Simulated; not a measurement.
## Run report: La₃Be₄, single-point calculation

La₃Be₄ (7 atoms in the cell), computed with DFT, PBE, dispersion d3bjatm, plane waves, PAW, no spin polarisation.

The structure was made by a generator, so it may or may not be a known phase. Figures and captions count atoms from 1; the log counts them from 0 in places.

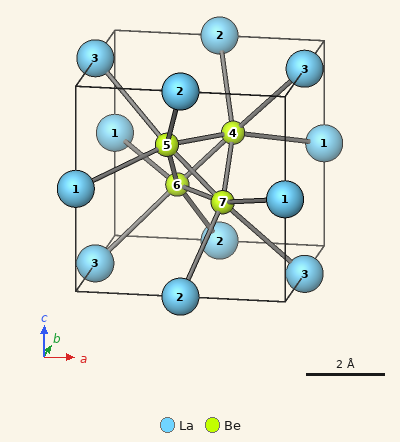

*The input geometry (ball-and-stick view of the cell of the calculation, seen slightly off an axis; atoms are numbered from 1 in the order of the input).*

Key numbers

```csv
quantity,value
outcome,converged
space group (tolerance 0.01 Å),P-43m (215)
electrons treated,41
free energy,−19120.5546 eV
Fermi energy,8.347 eV
gap on the k-point mesh,none (metallic)
pressure,−1.88 GPa
largest force (length of the vector),0.013 eV/Å
hardware,"1 thread of Arm Neoverse V2, 24 GiB of memory available, shared host"
wall time,23 s
peak memory,0.42 GiB
```

Remarks

Settings chosen away from the usual ones: scf.occupations.method set to cold (from gaussian); scf.occupations.width set to 0.05 (from 0.1); hamiltonian.dispersion set to d3bjatm.

The input
```yaml
crystal:
  lattice:
    - [5.4998802693, 0.0, 0.0]
    - [0.0, 5.4998802693, 0.0]
    - [0.0, 0.0, 5.4998802693]
  atoms:
    - { symbol: La, position: [0.0, 0.0, 0.5] }
    - { symbol: La, position: [0.5, 0.0, 0.0] }
    - { symbol: La, position: [0.0, 0.5, 0.0] }
    - { symbol: Be, position: [0.6331660979, 0.6331660979, 0.6331660979] }
    - { symbol: Be, position: [0.3668339021, 0.3668339021, 0.6331660979] }
    - { symbol: Be, position: [0.3668339021, 0.6331660979, 0.3668339021] }
    - { symbol: Be, position: [0.6331660979, 0.3668339021, 0.3668339021] }
basis:
  ecutwfc: 420
kpoints:
  mp_grid: { grid: [8, 8, 8] }
hamiltonian:
  xc: pbe
  dispersion: d3bjatm
scf:
  occupations: { method: cold, width: 0.05 }
output:
  forces: true
  eigenvalues: true
  stress: true
```

Command:
```bash
dft run input.yaml --threads 1 --pin off --max-ram 2048MiB --backend cpu --events-out ev --progress --plain --runs-dir out
```

Output
```
Engine: dft, aarch64-unknown-linux-gnu
Pseudopotentials: kind: paw
Pseudopotential: La, paw, valence charge 11, recommended cutoff 420 eV (normal), La.paw
Pseudopotential: Be, paw, valence charge 2, recommended cutoff 420 eV (normal), Be.paw
Functional definition: PBE
  parameter kappa = 0.804
  parameter beta = 0.06672455060314922
  exchange = pbe_x(kappa = kappa, mu = beta*pi^2/3)
  correlation = pbe_c(beta = beta)
Crystal: 7 atoms, lattice volume = 166.364 Å³
Basis set: ecut = 420 eV, 3239 PW (Γ), exchange–correlation on 80×80×80 points (8 copies of the dense FFT grid, shifted against one another)
Bands: 28, of which v1, the nominal top of the filled ones, is band 21 counted from 1 (20 counted from 0)
Symmetry: 24 space group operations
Space group: P-43m (ITA 215), of the structure as read, at distance tolerance 5.5e-5 Å
k-points: 35 of 512 (time reversal used)
Non-local potential: La, projectors of the file, l = 0: 3, l = 1: 2, l = 2: 2, l = 3: 3
Non-local potential: Be, projectors of the file, l = 0: 2, l = 1: 2, l = 2: 1
PAW form: soft (Blöchl's): semilocal exchange-correlation on the pseudo side does not see the compensation charge
PAW one-centre angular grid: La, 590 points (default); XC on 64 Gauss nodes
PAW one-centre angular grid: Be, 110 points (default); XC on 64 Gauss nodes
Initial density: superposition of atomic densities (neutral atoms: chi_scale 0, normalization atom), corrected by the library's trained network
Initial wavefunctions: pseudopotential atomic-orbital guess
Functional: x = pbe(κ = 0.804, μ = 0.2195149727645171), c = pbe(β = 0.06672455060314922)
SCF iter   1: F=—  HF=-19120.565996 eV  |F-HF|=—  |Δ(HF+E_count)|=         —  Δρ=3.90e-3  dr2=9.01e-2  ethr=1.77e-3  ⟨swp⟩=15.0  Hψ=8730  notcnv=0  defer=1
preconditioner: auto → Kerker (q_TF=auto, 2.160 Å⁻¹)  [metal: Δε(μ)=0.012 eV  Ē_g=10.413 eV  σ=0.050 eV  W_gap=0.15  n_scr=26 (ndim 8)  ℏωp=17.0 eV  f_vac=0.000  D(μ)=5.58/eV (n_scr^D=32)]
SCF iter   2: F=—  HF=-19120.557669 eV  |F-HF|=—  |Δ(HF+E_count)|=   8.33e-3  S|Δr|=    0.00e0  Δρ=2.22e-3  dr2=2.89e-2  ethr=2.20e-4  ⟨swp⟩=3.6  Hψ=1692  notcnv=0  defer=72
SCF iter   3: F=—  HF=-19120.554607 eV  |F-HF|=—  |Δ(HF+E_count)|=   3.06e-3  S|Δr|=    0.00e0  Δρ=4.76e-4  dr2=8.15e-4  ethr=7.05e-5  ⟨swp⟩=2.4  Hψ=1424  notcnv=0  defer=72
SCF iter   4: F=—  HF=-19120.554596 eV  |F-HF|=—  |Δ(HF+E_count)|=   1.05e-5  S|Δr|=    0.00e0  Δρ=2.62e-4  dr2=5.30e-4  ethr=1.99e-6  ⟨swp⟩=2.5  Hψ=1820  notcnv=0  defer=72
SCF iter   5: F=—  HF=-19120.554510 eV  |F-HF|=—  |Δ(HF+E_count)|=   8.67e-5  S|Δr|=    0.00e0  Δρ=1.06e-4  dr2=8.12e-5  ethr=1.29e-6  ⟨swp⟩=2.0  Hψ=1024  notcnv=0  defer=72
SCF iter   6: F=—  HF=-19120.554647 eV  |F-HF|=—  |Δ(HF+E_count)|=   1.37e-4  S|Δr|=    0.00e0  Δρ=2.14e-5  dr2=2.48e-6  ethr=1.98e-7  ⟨swp⟩=2.0  Hψ=1344  notcnv=0  defer=72
SCF iter   7: F=-19120.554647 eV  HF=-19120.554647 eV  |F-HF|=7.53e-9  |Δ(HF+E_count)|=   3.55e-7  S|Δr|=    0.00e0  Δρ=2.75e-6  dr2=2.39e-8  ethr=2.44e-10  ⟨swp⟩=15.8  Hψ=6662  notcnv=0
SCF 1 converged in 7 iterations: F = -19120.554647 eV  dr2 = 2.39e-8
  greatest PAW one-centre occupation: 0.974 electrons in one spin orbital (limit 2), on the La atom at site 2 (counted from 0), in its partial waves of l = 0
SCF converged after 7 iterations
Stability not checked: this state was not tested for a lower state beside it, because cold or Methfessel-Paxton smearing, or corrected tetrahedra, fill the levels in a way that the test cannot read (fill_not_monotonic; see scf.lower_state_search)
Free energy (F): -19120.554647 eV
Harris-Foulkes:  -19120.554647 eV  (|F-HF|=7.53e-9)
Internal energy: -19120.551450 eV  (E = F + TS)
E sigma→0 (E₀):  -19120.553581 eV
Entropy (-TS):   -0.003197 eV (-0.457 meV/atom)
Fermi energy:    8.347105 eV
--- Per-component energies (eV) ---
  E_band       = -184.990706
  E_kinetic    = 647.237675
  E_local      = -1207.777570  (includes V_loc(G=0)·N_el)
  E_nonlocal   = 305.904491
  E_hartree    = 390.915231
  E_xc         = -490.204154
  E_vxc        = -516.699477  (∫ρ·V_xc dr)
  E_paw        = -16486.754016  (= ΣΔE_a)
  E_vpaw       = -195.487978  (= ΣTr[D̂ρ^β])
  E_aug_tail   = -0.000003  (compensation charges beyond the density's cutoff)
  E_ewald      = -2277.859453
  E_disp       = -2.013652  (pairwise vdW)
  E_smearing   = -0.003197  (= −TS)
  E_closure    = -0.000000  (closes the sum)
  Σ components = -19120.554647   (vs F -19120.554647, Δ=0.00e0)
--- Forces (eV/Å), atoms counted from 1 ---
  atom   1  La     0.00000000    -0.00000000    -0.00000000
  atom   2  La     0.00000000    -0.00000000     0.00000000
  atom   3  La     0.00000000     0.00000000    -0.00000000
  atom   4  Be    -0.00754005    -0.00754005    -0.00754005
  atom   5  Be     0.00754005     0.00754005    -0.00754005
  atom   6  Be     0.00754005    -0.00754005     0.00754005
  atom   7  Be    -0.00754005     0.00754005     0.00754005
  max |Σ_I F_I| component: 4.04e-16 eV/Å
--- Stress (GPa, compression-positive) ---
       -1.884435       0.000000       0.000000
        0.000000      -1.884435      -0.000000
        0.000000      -0.000000      -1.884435
  P = ⅓ Tr σ = -1.8844 GPa (-18.844 kbar)
--- Band table (eV; the first three rows and the last of 35) ---
  k-point 0: bands = ["-24.4541", "-24.3281", "-24.3281", "-8.4640", "-8.4640", "-8.4640", "-8.0296", "-8.0296", "-8.0296", "-7.7819", "-7.7819", "-7.7819", "1.9138", "5.8550", "6.5709", "6.5709", "7.0134", "7.0134", "7.0134", "7.1836", "7.1836", "7.1836", "7.2554", "9.8312", "9.9092", "9.9092", "9.9092", "10.0847"]
  k-point 1: bands = ["-24.4499", "-24.3324", "-24.3280", "-8.4495", "-8.4495", "-8.4428", "-8.0356", "-8.0356", "-8.0327", "-7.8125", "-7.7927", "-7.7927", "1.9729", "5.7804", "6.3229", "6.6901", "6.7444", "6.7444", "7.0845", "7.1550", "7.5135", "7.5135", "7.7730", "9.6092", "9.9363", "9.9363", "10.0334", "10.0523"]
  k-point 2: bands = ["-24.4381", "-24.3442", "-24.3279", "-8.4100", "-8.4100", "-8.3811", "-8.0550", "-8.0550", "-8.0403", "-7.8967", "-7.8180", "-7.8180", "2.1289", "5.3298", "6.4681", "6.4822", "6.4822", "7.0239", "7.1422", "7.4216", "7.9598", "7.9598", "8.3267", "9.3718", "9.9233", "9.9327", "9.9327", "10.0323"]
  k-point 34: bands = ["-24.3693", "-24.3693", "-24.3693", "-8.6742", "-8.4241", "-8.4241", "-8.4241", "-7.7989", "-7.7989", "-7.7989", "-7.7959", "-7.7959", "2.3193", "6.4714", "6.4714", "6.4714", "6.6050", "6.6050", "6.6050", "7.2334", "9.4866", "9.4866", "9.5662", "9.5662", "9.5662", "9.6775", "9.7444", "9.7444"]
```
